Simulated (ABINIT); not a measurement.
# Positron calculation, with input and output: LaBi (part 1 of 2)

The run: positron calculation of LaBi (Fm-3m, 2 atoms in the cell). Method and program: Kohn-Sham DFT of a periodic cell, LDA, JTH PAW LDA v2.0, no spin polarisation (ABINIT 10.8.3).

The structure derives from an entry of the Crystallography Open Database.

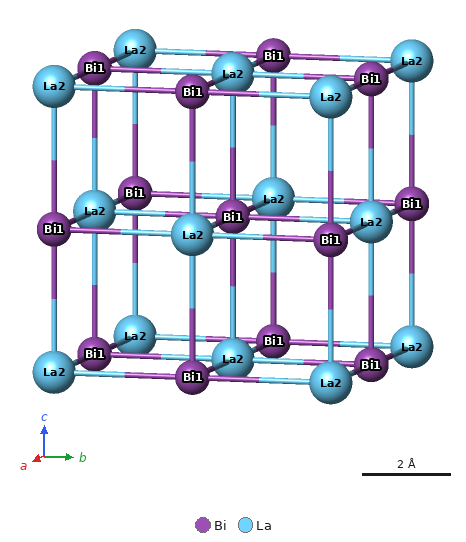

The structure (ball-and-stick view of the cell 4 times as large as that of the calculation, set on its symmetry axes, seen slightly off an axis; atoms are numbered from 1 in the order of the input). An atom can appear more than once, as a periodic image. Near neighbours in the periodic cell (some may lie outside the picture): Bi has 6 La at 3.28 Å; La has 6 Bi at 3.28 Å.

The input:
```
# Datasets
ndtset 2

# Pseudopotentials
pp_dirpath "./"
pseudos "Bi.LDA_PW-JTH.xml, La.LDA_PW-JTH.xml"

# Structure
acell 4.6421560185 4.6421560185 4.6421560185 Angstrom
rprim
     0.0000000000     0.7071067812     0.7071067812
     0.7071067812     0.0000000000     0.7071067812
     0.7071067812     0.7071067812     0.0000000000
ntypat 2
znucl 83 57
natom 2
typat 1 2
xred
            1/2            1/2            1/2
            0.0            0.0            0.0

# Plane-wave basis
ecut 22.0
pawecutdg 44.0

# Exchange and correlation
ixc 7

# SCF cycle
nstep 80

# Output
iomode 3
prteig 0
prtebands 0
prtwf 0

# Dataset 1: electrons
kptopt1 1
ngkpt1 5 5 5
nshiftk1 1
shiftk1 0.0 0.0 0.0
nband1 20
occopt1 3
tsmear1 0.00499791
tolvrs1 1.0e-10
prtden1 1

# Dataset 2: positron in the electrons' density
positron2 1
ixcpositron2 11
getden2 1
kptopt2 0
nkpt2 1
kpt2 0.0 0.0 0.0
nband2 1
occopt2 2
occ2 1.0
posocc2 1.0
toldfe2 1.0e-7
nline2 10
nnsclo2 2
optforces2 0
optstress2 0
prtden2 0
```

Launch command:
```bash
abinit run.abi > log 2>&1
```

What the program printed:
```
.Version 10.8.3 of ABINIT
 DATASET    1 : space group Fm -3 m (#225); Bravais cF (face-center cubic)
================================================================================
 Values of the parameters that define the memory need for DATASET  1.
     intxc =       0    ionmov =       0      iscf =      17    lmnmax =      32
     lnmax =       8     mgfft =      40  mpssoang =       4    mqgrid =    3001
     natom =       2  nloc_mem =       2    nspden =       1   nspinor =       1
    nsppol =       1      nsym =      48    n1xccc =       1    ntypat =       2
    occopt =       3   xclevel =       1
       mpw =        2371          nfft =       64000          nkpt =          10
 PAW method is used; the additional fine FFT grid is defined by:
   mgfftf=        54    nfftf =    157464
================================================================================
================================================================================

 DATASET    2 : space group Fm -3 m (#225); Bravais cF (face-center cubic)
================================================================================
 Values of the parameters that define the memory need for DATASET  2.
     intxc =       0    ionmov =       0      iscf =      17    lmnmax =      32
     lnmax =       8     mgfft =      40  mpssoang =       4    mqgrid =    3001
     natom =       2  nloc_mem =       2    nspden =       1   nspinor =       1
    nsppol =       1      nsym =      48    n1xccc =       1    ntypat =       2
    occopt =       2   xclevel =       1
       mpw =        1199          nfft =       64000          nkpt =           1
 PAW method is used; the additional fine FFT grid is defined by:
   mgfftf=        54    nfftf =    157464
================================================================================
================================================================================

--------------------------------------------------------------------------------
------------- Echo of variables that govern the present computation ------------
--------------------------------------------------------------------------------
 -outvars: echo values of preprocessed input variables --------
            acell      8.7724035087E+00  8.7724035087E+00  8.7724035087E+00 Bohr
              amu      2.08980370E+02  1.38905500E+02
             ecut      2.20000000E+01 Hartree
           getden1          0
           getden2          1
              ixc           7
      ixcpositron1          1
      ixcpositron2         11
           jdtset        1    2
           kptopt1          1
           kptopt2          0
         kptrlatt        5    0    0      0    5    0      0    0    5
          kptrlen1     4.38620175E+01
          kptrlen2     3.00000000E+01
            natom           2
            nband1         20
            nband2          1
           ndtset           2
            ngfft          40      40      40
          ngfftdg          54      54      54
             nkpt1         10
             nkpt2          1
            nline1          4
            nline2         10
           nnsclo1          0
           nnsclo2          2
            nstep          80
             nsym          48
           ntypat           2
           occopt1          3
           occopt2          2
        optforces1          2
        optforces2          0
        optstress1          1
        optstress2          0
        pawecutdg      4.40000000E+01 Hartree
         positron1          0
         positron2          1
           prtden1          1
           prtden2          0
        prtebands           0
           prteig           0
            prtwf           0
            rprim      0.0000000000E+00  7.0710678120E-01  7.0710678120E-01
                       7.0710678120E-01  0.0000000000E+00  7.0710678120E-01
                       7.0710678120E-01  7.0710678120E-01  0.0000000000E+00
           shiftk1     0.00000000E+00  0.00000000E+00  0.00000000E+00
           shiftk2     5.00000000E-01  5.00000000E-01  5.00000000E-01
          spgroup         225
           toldfe1     0.00000000E+00 Hartree
           toldfe2     1.00000000E-07 Hartree
           tolvrs1     1.00000000E-10
           tolvrs2     0.00000000E+00
           tsmear1     4.99791000E-03 Hartree
           tsmear2     1.00000000E-02 Hartree
            typat      1  2
           useylm           1
           xangst      3.2825000001E+00  3.2825000001E+00  3.2825000001E+00
                       0.0000000000E+00  0.0000000000E+00  0.0000000000E+00
            xcart      6.2030260084E+00  6.2030260084E+00  6.2030260084E+00
                       0.0000000000E+00  0.0000000000E+00  0.0000000000E+00
             xred      5.0000000000E-01  5.0000000000E-01  5.0000000000E-01
                       0.0000000000E+00  0.0000000000E+00  0.0000000000E+00
            znucl       83.00000   57.00000

================================================================================

 chkinp: Checking input parameters for consistency, jdtset=   1.

 chkinp: Checking input parameters for consistency, jdtset=   2.

================================================================================
== DATASET  1 ==================================================================

--- !DatasetInfo
iteration_state: {dtset: 1, }
dimensions: {natom: 2, nkpt: 10, mband: 20, nsppol: 1, nspinor: 1, nspden: 1, mpw: 2371, }
cutoff_energies: {ecut:  22.0, pawecutdg:  44.0, }
electrons: {nelect:   2.60000000E+01, charge:   0.00000000E+00, occopt:   3.00000000E+00, tsmear:   4.99791000E-03, }
meta: {optdriver: 0, ionmov: 0, optcell: 0, iscf: 17, paral_kgb: 0, }
...

 Exchange-correlation functional for the present dataset will be:
  LDA: Perdew-Wang 92 LSD fit to Ceperley-Alder data - ixc=7
  J.P.Perdew and Y.Wang, PRB 45, 13244 (1992)

 Real(R)+Recip(G) space primitive vectors, cartesian coordinates (Bohr,Bohr^-1):
 R(1)=  0.0000000  6.2030260  6.2030260  G(1)= -0.0806058  0.0806058  0.0806058
 R(2)=  6.2030260  0.0000000  6.2030260  G(2)=  0.0806058 -0.0806058  0.0806058
 R(3)=  6.2030260  6.2030260  0.0000000  G(3)=  0.0806058  0.0806058 -0.0806058
 Unit cell volume ucvol=  4.7735426E+02 bohr^3
 Angles (23,13,12)=  6.00000000E+01  6.00000000E+01  6.00000000E+01 degrees

 Coarse grid specifications (used for wave-functions):

 getcut: wavevector=  0.0000  0.0000  0.0000  ngfft=  40  40  40
         ecut(hartree)=     22.000   => boxcut(ratio)=   2.15956

 Fine grid specifications (used for densities):

 getcut: wavevector=  0.0000  0.0000  0.0000  ngfft=  54  54  54
         ecut(hartree)=     44.000   => boxcut(ratio)=   2.06221

--- Pseudopotential description ------------------------------------------------
- pspini: atom type   1  psp file is ./Bi.LDA_PW-JTH.xml
 Pseudopotential format is: paw10
 basis_size (lnmax)=  6 (lmn_size= 18), orbitals=   0   0   1   1   2   2
 Spheres core radius: rc_sph= 2.41230754
 Shapefunction is BESSEL type: shapef(r,l)=aa(1,l)*jl(q(1,l)*r)+aa(2,l)*jl(q(2,l)*r)
 Radius for shape functions =  2.20555141
 Compensation charge density is not taken into account in XC energy/potential

- pspini: atom type   2  psp file is ./La.LDA_PW-JTH.xml
 Pseudopotential format is: paw10
 basis_size (lnmax)=  8 (lmn_size= 32), orbitals=   0   0   1   1   2   2   3   3
 Spheres core radius: rc_sph= 2.51647158
 Shapefunction is SIN type: shapef(r)=[sin(pi*r/rshp)/(pi*r/rshp)]**2
 Radius for shape functions =  1.95079210
 Compensation charge density is not taken into account in XC energy/potential

   2.34498610E+03                                ecore*ucvol(ha*bohr**3)
--------------------------------------------------------------------------------

================================================================================

--- !BeginCycle
iteration_state: {dtset: 1, }
solver: {iscf: 17, nstep: 80, nline: 4, wfoptalg: 10, }
tolerances: {tolvrs: 1.00E-10, }
...

     iter   Etot(hartree)      deltaE(h)  residm     nres2
 ETOT  1  -101.73675274953    -1.017E+02 7.242E+00 7.098E+01
 ETOT  2  -104.93003920250    -3.193E+00 7.958E-01 5.531E+01
 ETOT  3  -104.72898688834     2.011E-01 3.089E-02 1.925E+01
 ETOT  4  -104.65220067957     7.679E-02 1.030E-02 4.726E+00
 ETOT  5  -104.64123311879     1.097E-02 3.623E-02 2.239E+00
 ETOT  6  -104.63031661375     1.092E-02 1.218E-02 1.109E-02
 ETOT  7  -104.63061476780    -2.982E-04 1.506E-01 2.596E-02
 ETOT  8  -104.63052058000     9.419E-05 2.087E-03 4.256E-03
 ETOT  9  -104.63052056799     1.201E-08 2.179E-02 1.858E-03
 ETOT 10  -104.63051738212     3.186E-06 8.264E-03 7.547E-04
 ETOT 11  -104.63051505736     2.325E-06 6.454E-03 1.276E-04
 ETOT 12  -104.63051462592     4.314E-07 4.717E-03 2.492E-06
 ETOT 13  -104.63051462700    -1.084E-09 7.141E-04 3.411E-07
 ETOT 14  -104.63051462768    -6.838E-10 9.713E-04 2.168E-08
 ETOT 15  -104.63051462789    -2.027E-10 1.547E-04 5.512E-09
 ETOT 16  -104.63051462792    -3.386E-11 1.859E-04 2.343E-09
 ETOT 17  -104.63051462793    -1.255E-11 1.130E-04 1.361E-10
 ETOT 18  -104.63051462794    -9.933E-12 1.080E-04 1.796E-11

 At SCF step   18       nres2   =  1.80E-11 < tolvrs=  1.00E-10 =>converged.

 Cartesian components of stress tensor (hartree/bohr^3)
  sigma(1 1)=  5.03568203E-05  sigma(3 2)=  0.00000000E+00
  sigma(2 2)=  5.03568203E-05  sigma(3 1)=  0.00000000E+00
  sigma(3 3)=  5.03568203E-05  sigma(2 1)=  0.00000000E+00

--- !ResultsGS
iteration_state: {dtset: 1, }
comment   : Summary of ground state results
lattice_vectors:
- [  0.0000000,   6.2030260,   6.2030260, ]
- [  6.2030260,   0.0000000,   6.2030260, ]
- [  6.2030260,   6.2030260,   0.0000000, ]
lattice_lengths: [   8.77240,    8.77240,    8.77240, ]
lattice_angles: [ 60.000,  60.000,  60.000, ] # degrees, (23, 13, 12)
lattice_volume:   4.7735426E+02
convergence: {deltae: -9.933E-12, res2:  1.796E-11, residm:  1.080E-04, diffor: null, }
etotal    :  -1.04630515E+02
entropy   :   0.00000000E+00
fermie    :   1.77951202E-01
cartesian_stress_tensor: # hartree/bohr^3
- [  5.03568203E-05,   0.00000000E+00,   0.00000000E+00, ]
- [  0.00000000E+00,   5.03568203E-05,   0.00000000E+00, ]
- [  0.00000000E+00,   0.00000000E+00,   5.03568203E-05, ]
pressure_GPa:  -1.4815E+00
xred      :
- [  5.0000E-01,   5.0000E-01,   5.0000E-01, Bi]
- [  0.0000E+00,   0.0000E+00,   0.0000E+00, La]
cartesian_forces: # hartree/bohr
- [ -0.00000000E+00,  -0.00000000E+00,  -0.00000000E+00, ]
- [ -0.00000000E+00,  -0.00000000E+00,  -0.00000000E+00, ]
force_length_stats: {min:   0.00000000E+00, max:   0.00000000E+00, mean:   0.00000000E+00, }
...

 Integrated electronic density in atomic spheres:
 ------------------------------------------------
 Atom  Sphere_radius  Integrated_density
    1        2.41231         12.35091326
    2        2.51647          7.86861961

================================================================================

 ----iterations are completed or convergence reached----
```

The ABINIT run behind this (2 atoms in its input) took 51 s of wall time on one thread of Intel Xeon Platinum 8375C (Ice Lake). The host was shared with other jobs, which can slow a run.
